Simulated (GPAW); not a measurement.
Rb2O (R-3m), O K edge of atom 3, with 6 Rb at 2.80 Å (distorted octahedral, site symmetry -3m). Method: GPAW, LDA, full core hole (charged cell), 9-atom cell with 6.4 Å between holes, 3×3×3 k points, dipole transitions, Gaussian full width 0.9 eV up to 4 eV, rising linearly to 3.5 eV at 25 eV.

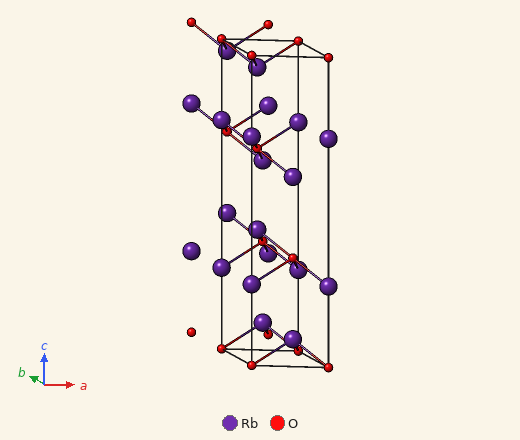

The structure (rubidium purple, oxygen red). Bonds to atoms that aren't drawn are left out. 1×2×1 conventional cells are drawn. Some periodic images of atoms are drawn too.

```xyz
3
Lattice="2.1625 1.2485 5.9390 -2.1625 1.2485 5.9390 0.0000 -2.4970 5.9390" Properties=species:S:1:pos:R:3 pbc="T T T"
Rb    0.0000    0.0000   13.1525
Rb    0.0000    0.0000    4.6645
O     0.0000    0.0000    0.0000
```

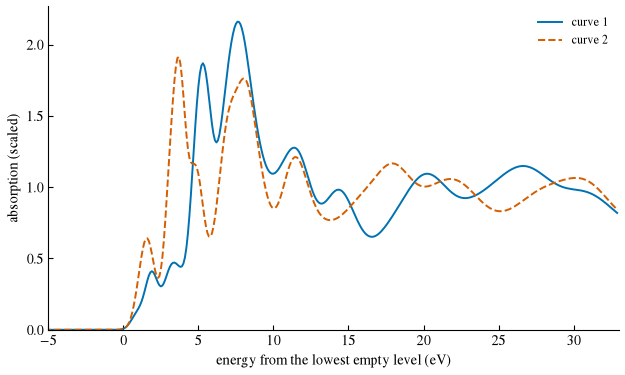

Energy from the lowest empty level; a common scale on which the isotropic spectrum has a mean of 1 over the first 20 eV.

**Question.** The curves are for the electric vector along different Cartesian axes of the cell as given, averaged over the symmetry-equivalent atoms. Which is which?

Curve 1: along x (⊥ c) (the other in-plane axis gives the same curve within 3 %), main maxima 1.9 eV (0.41), 5.3 eV (1.87), 7.6 eV (2.16) and 11.4 eV (1.28). Curve 2: along z (c), main maxima 1.6 eV (0.64), 3.7 eV (1.91), 8.0 eV (1.76) and 11.5 eV (1.21). A K edge sees empty p states on the absorber. Each direction probes the empty orbitals that point along it. The holes are only 6.4 Å apart, so the shape is probably not converged with cell size; no larger cell was run here. The mesh is coarse (0.35 Å⁻¹ between points), so small maxima may be mesh ripples.

Wall times of the underlying runs (GPAW, LDA, Rb2O, cutoff 500 eV), all on 2 MPI ranks of Arm Neoverse V2, shared host:

| run | atoms | k-mesh | spectrum's k-mesh | empty bands | core hole | wall time |
| --- | --- | --- | --- | --- | --- | --- |
| SCF | 3 | 7×7×7 | – | – | – | 81 s |
| core-level spectrum | 9 | 2×2×2 | 3×3×3 | 174 | FCH | 3.7 min |

[Banner, clock and machine lines of the logs are left out without a mark of their own.]

[Logs are printed without paths, hosts, clocks, repeated set-up lines and the standing remarks that a program may print on its own settings, such as how far it seeks lower states.]

[Hosts, paths, dates, database ids (printed as entryN), source tags and the programs' standing remarks are cut or masked in the printed files.]

[Lists of maxima count a maximum above −3 eV only where it reaches 4 % of the highest in the window and stands out from its surroundings by 2 % of it (1.5 % where it reaches 55 %); shoulders and weaker maxima are passed over, and of the rest the first, up to two pre-edge ones and the few strongest are named.]
